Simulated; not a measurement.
# Tuning the hybrid under G0W0: AlIn2N3 (Cmc2_1)

Aim: G0W0 for AlIn2N3 (Cmc2_1) as the exact-exchange fraction of the start is raised.

Calculated with an electronic-structure code; G0W0 on a series of starts, plane waves, PAW.

**1. Set-up**

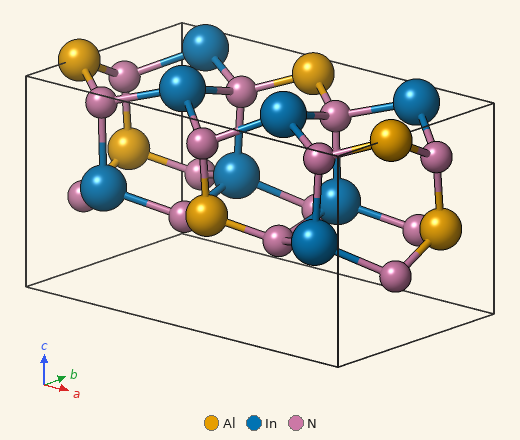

The cell as given, from a free direction (aluminium orange, indium blue, nitrogen pink). This picture shows the conventional cell, with its axes. Some periodic images of atoms are drawn too.

As a file:

```
Al In N
1.0
     5.14810   -2.96287    0.00000
     5.14810    2.96287    0.00000
     0.00000    0.00000    5.50004
Al In N
2 4 6
Direct
  0.34124 0.65876 0.98922
  0.65876 0.34124 0.48922
  0.98830 0.33541 0.98712
  0.66459 0.01171 0.98712
  0.01171 0.66459 0.48712
  0.33541 0.98830 0.48712
  0.96886 0.33296 0.38564
  0.66704 0.03114 0.38564
  0.03114 0.66704 0.88564
  0.33296 0.96886 0.88564
  0.36864 0.63136 0.33727
  0.63136 0.36864 0.83727
```

The cell and positions are those that the Materials Project relaxed with its own functionals (PBE, PBE+U or r2SCAN), kept fixed.

**2. Start PBE**

Now the one-shot GW correction: screening in the RPA, then the self-energy of the levels asked for. This step takes PAW set soft_1 files.

This step: G0W0 on PBE, plane waves, PAW; PAW set soft_1.

Input file input.yaml:

```yaml
crystal:
  lattice:
    - [5.1481021059, -2.9628729689, 0.0]
    - [5.1481021059, 2.9628729689, 0.0]
    - [0.0, 0.0, 5.500038]
  atoms:
    - { symbol: Al, position: [0.341243, 0.658757, 0.989218] }
    - { symbol: Al, position: [0.658757, 0.341243, 0.489218] }
    - { symbol: In, position: [0.988295, 0.335413, 0.987121] }
    - { symbol: In, position: [0.664587, 0.011705, 0.987121] }
    - { symbol: In, position: [0.011705, 0.664587, 0.487121] }
    - { symbol: In, position: [0.335413, 0.988295, 0.487121] }
    - { symbol: "N", position: [0.968855, 0.332959, 0.385637] }
    - { symbol: "N", position: [0.667041, 0.031145, 0.385637] }
    - { symbol: "N", position: [0.031145, 0.667041, 0.885637] }
    - { symbol: "N", position: [0.332959, 0.968855, 0.885637] }
    - { symbol: "N", position: [0.368643, 0.631357, 0.337266] }
    - { symbol: "N", position: [0.631357, 0.368643, 0.837266] }
kpoints:
  mp_grid: { grid: [3, 3, 2] }
hamiltonian:
  xc: pbe
  pseudopotentials: { kind: paw, paw: { folder: soft_1 } }
scf:
  occupations: { method: fixed }
gw:
  n_empty_bands: 699
  ecut_chi: 150.0
  qp_bands: [v4, c4]
  qp_kpoints: band_edges
  screening: { model: contour_deformation }
```

Command:

```console
$ dft run input.yaml --threads 2 --pin off --max-ram 92160MiB --backend cuda --events-out ev --progress --plain --runs-dir out --devices 1 --max-vram 13GiB
```

Numbers of over 12 decimals in the logs are rounded to 6 here.

Output:

```text
GPUs: using 1 of 1 available (devices: 1).
Engine: dft, x86_64-unknown-linux-gnu
Pseudopotentials: kind: paw
Pseudopotential: Al, paw, valence charge 3, recommended cutoff 420 eV (normal), soft_1/Al.paw
Pseudopotential: In, paw, valence charge 13, recommended cutoff 420 eV (normal), soft_1/In.paw
Pseudopotential: N, paw, valence charge 5, recommended cutoff 420 eV (normal), soft_1/N.paw
Functional definition: PBE
  parameter kappa = 0.804
  parameter beta = 0.066725
  exchange = pbe_x(kappa = kappa, mu = beta*pi^2/3)
  correlation = pbe_c(beta = beta)
device memory: the entry about to start is reckoned to put 2.1 GiB on a device that reports 62.4 GiB free (of which the cap on the GPU budget leaves the run 13.0 GiB)
GPU FFT provider: cuFFT
GPU libraries: cuBLAS 13.8.2, cuFFT 12.4.0, cuSOLVER 12.3.4
Crystal: 12 atoms, lattice volume = 167.786 Å³
Basis set: ecut = 420 eV, 3247 PW (Γ)
Bands: 56, of which v1, the nominal top of the filled ones, is band 44 counted from 1 (43 counted from 0)
Symmetry: 4 space group operations
Space group: Cmc21 (ITA 36), of the structure as read, at distance tolerance 5.5e-5 Å
k-points: 8 of 18
Non-local potential: Al, projectors of the file, l = 0: 2, l = 1: 2, l = 2: 1
Non-local potential: In, projectors of the file, l = 0: 2, l = 1: 2, l = 2: 2, l = 3: 1
Non-local potential: N, projectors of the file, l = 0: 2, l = 1: 2, l = 2: 1
PAW form: soft (Blöchl's): semilocal exchange-correlation on the pseudo side does not see the compensation charge
PAW one-centre angular grid: Al, 110 points (default); XC on 64 Gauss nodes
PAW one-centre angular grid: In, 590 points (default); XC on 64 Gauss nodes
PAW one-centre angular grid: N, 110 points (default); XC on 64 Gauss nodes
Initial density: superposition of atomic densities (chi_scale 0.1, normalization cell, long waves kept (reshape's long-wave potential 0.07 eV rms))
Initial wavefunctions: pseudopotential atomic-orbital guess
GPU buffer pool allocated for 64000 grid points (all kernels)
GPU transforms: local potential and band sums: pruned to the plane-wave sphere, on 40×40×40
Functional: x = pbe(κ = 0.804, μ = 0.219515), c = pbe(β = 0.066725)
SCF iter   1: F=—  HF=-25779.365344 eV  |F-HF|=—  |Δ(HF+E_count)|=         —  Δρ=8.78e-2  dr2=1.66e1  ethr=3.10e-3  ⟨swp⟩=5.0  Hψ=1446  notcnv=0  defer=71
preconditioner: auto → Resta (q_TF=auto, 2.450 Å⁻¹)  ε∞=4.3  [insulator: Δε(μ)=1.770 eV  Ē_g=14.854 eV  n_scr=46 (ndim 8)  ℏωp=26.9 eV  f_vac=0.000  ε∞_Penn≈4.3]
SCF iter   2: F=—  HF=-25775.316926 eV  |F-HF|=—  |Δ(HF+E_count)|=    4.05e0  Δρ=3.78e-2  dr2=1.37e0  ethr=3.10e-3  ⟨swp⟩=3.0  Hψ=943  notcnv=0  defer=78
SCF iter   3: F=—  HF=-25775.094413 eV  |F-HF|=—  |Δ(HF+E_count)|=   2.23e-1  Δρ=1.78e-2  dr2=4.17e-1  ethr=1.56e-3  ⟨swp⟩=2.0  Hψ=428  notcnv=0  defer=76
SCF iter   4: F=—  HF=-25775.046140 eV  |F-HF|=—  |Δ(HF+E_count)|=   4.83e-2  Δρ=2.15e-3  dr2=9.32e-3  ethr=4.74e-4  ⟨swp⟩=2.6  Hψ=566  notcnv=0  defer=80
SCF iter   5: F=—  HF=-25775.051105 eV  |F-HF|=—  |Δ(HF+E_count)|=   4.97e-3  Δρ=1.16e-3  dr2=2.16e-3  ethr=1.06e-5  ⟨swp⟩=2.0  Hψ=744  notcnv=0  defer=80
SCF iter   6: F=—  HF=-25775.052494 eV  |F-HF|=—  |Δ(HF+E_count)|=   1.39e-3  Δρ=8.53e-4  dr2=1.41e-3  ethr=2.45e-6  ⟨swp⟩=2.0  Hψ=677  notcnv=0  defer=80
SCF iter   7: F=—  HF=-25775.052331 eV  |F-HF|=—  |Δ(HF+E_count)|=   1.63e-4  Δρ=1.47e-4  dr2=4.02e-5  ethr=1.60e-6  ⟨swp⟩=2.0  Hψ=567  notcnv=0  defer=79
SCF iter   8: F=—  HF=-25775.052382 eV  |F-HF|=—  |Δ(HF+E_count)|=   5.10e-5  Δρ=2.92e-5  dr2=1.07e-6  ethr=4.56e-8  ⟨swp⟩=2.0  Hψ=675  notcnv=0  defer=45
SCF iter   9: F=-25775.052383 eV  HF=-25775.052383 eV  |F-HF|=4.35e-8  |Δ(HF+E_count)|=   1.34e-6  Δρ=4.76e-6  dr2=3.66e-8  ethr=1.14e-10  ⟨swp⟩=9.8  Hψ=2127  notcnv=0
SCF 1 converged in 9 iterations: F = -25775.052383 eV  dr2 = 3.66e-8
[...]
NSCF: frozen V_eff on 1 k-points
device memory: the entry about to start is reckoned to put 0.9 GiB on a device that reports 55.8 GiB free (of which the cap on the GPU budget leaves the run 13.0 GiB)
NSCF: frozen V_eff on 1 k-points
SCF converged after 9 iterations
Free energy (F): -25775.052383 eV
Harris-Foulkes:  -25775.052383 eV  (|F-HF|=4.35e-8)
Internal energy: -25775.052383 eV  (E = F + TS)
E sigma→0 (E₀):  -25775.052383 eV
Fermi energy:    8.626696 eV
--- Per-component energies (eV) ---
  E_band       = 1.392991
  E_kinetic    = 1693.921397
  E_local      = -5478.931099  (includes V_loc(G=0)·N_el)
  E_nonlocal   = 1542.926057
  E_hartree    = 2179.045279
  E_xc         = -1000.224384
  E_vxc        = -864.059440  (∫ρ·V_xc dr)
  E_paw        = -18553.973756  (= ΣΔE_a)
  E_vpaw       = -1250.561531  (= ΣTr[D̂ρ^β])
  E_aug_tail   = 0.005416  (compensation charges beyond the density's cutoff)
  E_ewald      = -6157.821293
  E_smearing   = -0.000000  (= −TS)
  E_closure    = 0.000000  (closes the sum)
  Σ components = -25775.052383   (vs F -25775.052383, Δ=0.00e0)
--- Band table (eV; the first three rows and the last of 8) ---
  k-point 0: bands = [... 40 lower, 8.0415, 8.5809, 8.6145, 8.6267, 9.5057, 12.0490, 13.6036, 13.9625, ... 8 higher]
  k-point 1: bands = [... 40 lower, 8.3054, 8.3054, 8.3982, 8.3982, 11.7696, 11.7696, 14.4676, 14.4676, ... 8 higher]
  k-point 2: bands = [... 40 lower, 7.5212, 7.8800, 8.2968, 8.3259, 11.2442, 13.0118, 13.1732, 13.8129, ... 8 higher]
  k-point 7: bands = [... 40 lower, 7.6280, 7.6280, 7.9289, 7.9289, 12.6310, 12.6310, 12.7848, 12.7848, ... 8 higher]
--- G₀W₀: contour deformation, 7 samples at zero and on the imaginary axis and 1 off it, 18 q-points, 699 empty bands' worth ---
  eigenvalues of the whole cell's RPA ε∞ on this k-mesh (on a slab, of 1 + 4πα/V) = 14.0882, 14.4728, 14.8089; static W/v taken at q = 0 is 0.069581
  bands read: the sum over 743 bands ends inside a degenerate multiplet in 4 slots, whose members it reads at an even weight; the widest, k=1: bands 743 to 744 (counted from 1) at 1/2 each
  gw.qp_kpoints: band_edges: 7 of 8 stored k-points solved, in 1 pass; an edge of the gap read off the rows below is read off those points alone
    valence top: of the k-points left out ik 5 came nearest to being solved in a further pass, in band 44 (counted from 1, as in the quasiparticle table): it holds the edge there only if its correction is more favourable than any solved in that band by at least 0.570 eV; those differ by 0.068 eV
    conduction bottom: of the k-points left out ik 5 came nearest to being solved in a further pass, in band 46 (counted from 1, as in the quasiparticle table): it holds the edge there only if its correction is more favourable than any solved in that band by at least 3.111 eV; those differ by 0.210 eV
    ik  band        ε_KS         Σx   Σc(E_QP)       V_xc       Z   E_QP_lin       E_QP  E_QP is
     0    41      8.0415   -21.3599     3.0914   -17.8186  0.6988     7.5753     7.5916  root
     0    42      8.5809   -21.7508     3.1306   -18.2087  0.6985     8.1564     8.1694  root
     0    43      8.6145   -21.7261     2.9429   -18.3923  0.7008     8.2121     8.2235  root
     0    44      8.6267   -21.9303     2.9617   -18.5828  0.7005     8.2299     8.2409  root
     0    45      9.5057   -11.1901    -3.3393   -14.7419  0.7371     9.7209     9.7183  root
     0    46     12.0490    -9.8468    -4.4245   -14.5901  0.7436    12.3750    12.3678  root
     0    47     13.6036    -7.3595    -4.4205   -11.9269  0.7456    13.7519    13.7505  root
     0    48     13.9625    -6.6550    -4.3977   -11.1043  0.7514    14.0143    14.0141  root
     1    41      8.3054   -21.5872     3.0517   -18.1088  0.6996     7.8646     7.8788  root
     1    42      8.3054   -21.5872     3.0517   -18.1088  0.6996     7.8646     7.8788  root
     1    43      8.3982   -21.5580     2.9850   -18.1649  0.6994     7.9774     7.9901  root
     1    44      8.3982   -21.5580     2.9850   -18.1649  0.6994     7.9774     7.9901  root
     1    45     11.7696   -11.0613    -4.0120   -15.4164  0.7295    12.1209    12.1127  root
     1    46     11.7696   -11.0613    -4.0120   -15.4164  0.7295    12.1209    12.1127  root
[...]
7    44      7.9289   -20.9673     3.0335   -17.4796  0.6981     7.4577     7.4746  root
     7    45     12.6310    -9.0007    -4.2679   -13.4956  0.7400    12.8613    12.8579  root
     7    46     12.6310    -9.0007    -4.2679   -13.4956  0.7400    12.8613    12.8579  root
     7    47     12.7848    -9.6917    -4.4297   -14.4410  0.7322    13.1116    13.1043  root
     7    48     12.7848    -9.6917    -4.4297   -14.4410  0.7322    13.1116    13.1043  root
```

It took 29 s on 1 × NVIDIA H100 80GB HBM3 (shared by 6 runs) with 2 threads of AMD EPYC 7R13 (Zen 3), shared host; peak memory 2.1 GiB; 23 s of CPU time.

This step gave:

```yaml
bands_summed: 743
rpa_eps_infinity_on_this_mesh_eigenvalues: 14.09, 14.47, 14.81
plane_waves_in_the_screening_matrix: 689
q_points_in_the_mesh: 18
g0w0_gap_on_the_mesh: 1.477 eV
k_of_the_valence_top: 0, 0, 0
k_of_the_conduction_bottom: 0, 0, 0
starting_gap_on_the_mesh: 0.8790 eV
z_at_the_valence_top: 0.7005
z_at_the_conduction_bottom: 0.7371
least_direct_g0w0_gap_on_the_computed_points: 1.477 eV
```

The gap on the mesh goes from 0.88 eV to 1.48 eV, a correction of +0.60 eV. Between the two edge states, bare exchange in place of the xc potential would open the gap by 6.90 eV, and correlation takes back 6.30 eV.

**3. Start PBE with 5 % screened exact exchange**

The share of exact exchange in the start is moved, to follow start and result together. These starts are built on PBE, whatever the semilocal base run was.

This step: G0W0 on PBE with a share 0.05 of screened exact exchange (omega 0.2078 1/A), plane waves, PAW; PAW set soft_1.

input.yaml, as its differences from that of step 2:

```diff
@@ -21,3 +21,6 @@
 hamiltonian:
-  xc: pbe
+  xc:
+    exchange: pbe
+    correlation: pbe
+    exx: { coeff: 0.05, omega: 0.2078 }
   pseudopotentials: { kind: paw, paw: { folder: soft_1 } }
```

Output:

```text
GPUs: using 1 of 1 available (devices: 1).
[...]
davidson cushion auto → on  (no smearing: the cushion is to keep the highest requested band from converging to the state above it; pin scf.eigensolver.cushion to override)
[...]
GPU FFT provider: cuFFT
GPU libraries: cuBLAS 13.8.2, cuFFT 12.4.0, cuSOLVER 12.3.4
Crystal: 12 atoms, lattice volume = 167.786 Å³
Basis set: ecut = 420 eV, 3247 PW (Γ)
Bands: 56, of which v1, the nominal top of the filled ones, is band 44 counted from 1 (43 counted from 0)
Symmetry: 4 space group operations
[...]
k-points: 8 of 18
[...]
GPU buffer pool allocated for 64000 grid points (all kernels)
[...]
SCF iter   1: F=—  HF=-25779.280816 eV  |F-HF|=—  |Δ(HF+E_count)|=         —  Δρ=8.78e-2  dr2=1.65e1  ethr=1.00e-1  ⟨swp⟩=4.6  Hψ=1490  notcnv=0
[...]
0    41      7.8824   -21.3503     3.0059   -17.9502  0.7146     7.4790     7.4881  root
     0    42      8.4279   -21.7469     3.0496   -18.3401  0.7142     8.0636     8.0709  root
     0    43      8.4657   -21.7272     2.8720   -18.5174  0.7165     8.1216     8.1279  root
     0    44      8.4773   -21.9291     2.8917   -18.7049  0.7162     8.1387     8.1448  root
     0    45      9.5505   -11.0462    -3.3502   -14.6191  0.7534     9.7756     9.7733  root
     0    46     12.1446    -9.7463    -4.3748   -14.4210  0.7595    12.4493    12.4444  root
     0    47     13.6789    -7.1793    -4.3527   -11.6584  0.7623    13.8061    13.8053  root
     0    48     14.0281    -6.5743    -4.3400   -10.9605  0.7673    14.0743    14.0742  root
[...]
7    45     12.7072    -8.8580    -4.2134   -13.2837  0.7564    12.9218    12.9195  root
     7    46     12.7072    -8.8580    -4.2134   -13.2837  0.7564    12.9218    12.9195  root
     7    47     12.8765    -9.5538    -4.3711   -14.2233  0.7485    13.1798    13.1750  root
     7    48     12.8765    -9.5538    -4.3711   -14.2233  0.7485    13.1798    13.1750  root
[key lines of the parts left out:]
Free energy (F): -25778.200763 eV
Fermi energy:    8.477256 eV
```

The job ended after 2.1 min (1 × NVIDIA H100 80GB HBM3 (shared by 6 runs) with 2 threads; peak memory 2.4 GiB).

This step gave:

```yaml
bands_summed: 743
rpa_eps_infinity_on_this_mesh_eigenvalues: 10.53, 10.66, 10.81
plane_waves_in_the_screening_matrix: 689
q_points_in_the_mesh: 18
g0w0_gap_on_the_mesh: 1.628 eV
k_of_the_valence_top: 0, 0, 0
k_of_the_conduction_bottom: 0, 0, 0
starting_gap_on_the_mesh: 1.073 eV
z_at_the_valence_top: 0.7162
z_at_the_conduction_bottom: 0.7534
least_direct_g0w0_gap_on_the_computed_points: 1.628 eV
```

Against the run with 3×3×2 mesh, 699 empty bands, screening to 150 eV, PAW set soft_1 files on PBE, the gap moves by +0.15 eV, while the start moved by +0.19 eV.

**4. Start PBE with 20 % screened exact exchange**

This step: G0W0 on PBE with a share 0.2 of screened exact exchange (omega 0.2078 1/A), plane waves, PAW; PAW set soft_1.

input.yaml, as its differences from that of step 3:

```diff
@@ -24,3 +24,3 @@
     correlation: pbe
-    exx: { coeff: 0.05, omega: 0.2078 }
+    exx: { coeff: 0.2, omega: 0.2078 }
   pseudopotentials: { kind: paw, paw: { folder: soft_1 } }
```

Output:

```text
GPUs: using 1 of 1 available (devices: 1).
[...]
GPU FFT provider: cuFFT
GPU libraries: cuBLAS 13.8.2, cuFFT 12.4.0, cuSOLVER 12.3.4
Crystal: 12 atoms, lattice volume = 167.786 Å³
Basis set: ecut = 420 eV, 3247 PW (Γ)
Bands: 56, of which v1, the nominal top of the filled ones, is band 44 counted from 1 (43 counted from 0)
Symmetry: 4 space group operations
[...]
k-points: 8 of 18
[...]
0    47     13.9006    -6.7242    -4.1760   -10.9641  0.8033    13.9646    13.9645  root
     0    48     14.2261    -6.3418    -4.1810   -10.5399  0.8061    14.2431    14.2431  root
[...]
7    45     12.9398    -8.4636    -4.0663   -12.6833  0.7966    13.0937    13.0932  root
     7    46     12.9398    -8.4636    -4.0663   -12.6833  0.7966    13.0937    13.0932  root
     7    47     13.1571    -9.1587    -4.2138   -13.5846  0.7890    13.3703    13.3693  root
     7    48     13.1571    -9.1587    -4.2138   -13.5846  0.7890    13.3703    13.3693  root
[key lines of the parts left out:]
Free energy (F): -25787.824720 eV
Fermi energy:    8.013213 eV
```

Wall time 2 min (1 × NVIDIA H100 80GB HBM3 (shared by 6 runs) with 2 threads); peak memory 2.4 GiB.

Numbers from this step:

* bands summed: 743
* RPA ε∞ on this mesh (eigenvalues): 6.361, 6.380, 6.425
* plane waves in the screening matrix: 689
* G0W0 gap on the mesh: 2.039 eV
* k of the valence top: 0, 0, 0
* k of the conduction bottom: 0, 0, 0
* starting gap on the mesh: 1.697 eV
* least direct G0W0 gap on the computed points: 2.039 eV

Against the run with 3×3×2 mesh, 699 empty bands, screening to 150 eV, PAW set soft_1 files on PBE with 5 % screened exact exchange, the gap moves by +0.41 eV, while the start moved by +0.62 eV.

**5. Start PBE with 35 % screened exact exchange**

This step: G0W0 on PBE with a share 0.35 of screened exact exchange (omega 0.2078 1/A), plane waves, PAW; PAW set soft_1.

input.yaml, as its differences from that of step 4:

```diff
@@ -24,3 +24,3 @@
     correlation: pbe
-    exx: { coeff: 0.2, omega: 0.2078 }
+    exx: { coeff: 0.35, omega: 0.2078 }
   pseudopotentials: { kind: paw, paw: { folder: soft_1 } }
```

Output:

```text
exact exchange: scf.exx.singularity resolves to wigner_seitz, which cuts the screened interaction at the faces of the exchange supercell's Wigner-Seitz cell, so that each pair interacts once, at the shortest of its separations (the periodic images that this leaves out come, for a point-like exchange hole, to about 0.001 eV on a filled level). The cut falls within the interaction's reach, and what an exchange supercel [...]
GPUs: using 1 of 1 available (devices: 1).
[...]
0    47     14.1182    -6.3635    -4.0311   -10.3885  0.8295    14.1122    14.1122  root
     0    48     14.4263    -6.1236    -4.0436   -10.1347  0.8310    14.3939    14.3938  root
[...]
7    45     13.1774    -8.1127    -3.9420   -12.1272  0.8227    13.2499    13.2498  root
     7    46     13.1774    -8.1127    -3.9420   -12.1272  0.8227    13.2499    13.2498  root
     7    47     13.4437    -8.7905    -4.0812   -12.9681  0.8157    13.5403    13.5401  root
     7    48     13.4437    -8.7905    -4.0812   -12.9681  0.8157    13.5403    13.5401  root
[key lines of the parts left out:]
Free energy (F): -25797.703249 eV
Fermi energy:    7.526768 eV
```

The job ended after 1.7 min (1 × NVIDIA H100 80GB HBM3 (shared by 6 runs) with 2 threads; peak memory 2.3 GiB).

This step gave:

```
bands summed                                 : 743
RPA ε∞ on this mesh (eigenvalues)            : 4.905, 4.907, 4.990
plane waves in the screening matrix          : 689
G0W0 gap on the mesh                         : 2.392 eV
k of the valence top                         : 0, 0, 0
k of the conduction bottom                   : 0, 0, 0
starting gap on the mesh                     : 2.375 eV
least direct G0W0 gap on the computed points : 2.392 eV
```

Against the run with 3×3×2 mesh, 699 empty bands, screening to 150 eV, PAW set soft_1 files on PBE with 20 % screened exact exchange, the gap moves by +0.35 eV, while the start moved by +0.68 eV.

(Part 1 of 2 ends here.)

[Paths, hosts, dates, memory and timing lines, banners, echoed tables and standing remarks are left out of the program output.]

[Logs are printed without paths, hosts, clocks, repeated set-up lines and the standing remarks that a program may print on its own settings, such as how far it seeks lower states.]

[Runs of the session that timed out or met a known fault of the program may be left out.]

[Cells called generated may have been cut or substituted from an entry of the Crystallography Open Database or the Materials Project.]

[Hosts, paths, dates, database ids (printed as entryN), source tags and the programs' standing remarks are cut or masked in the printed files.]
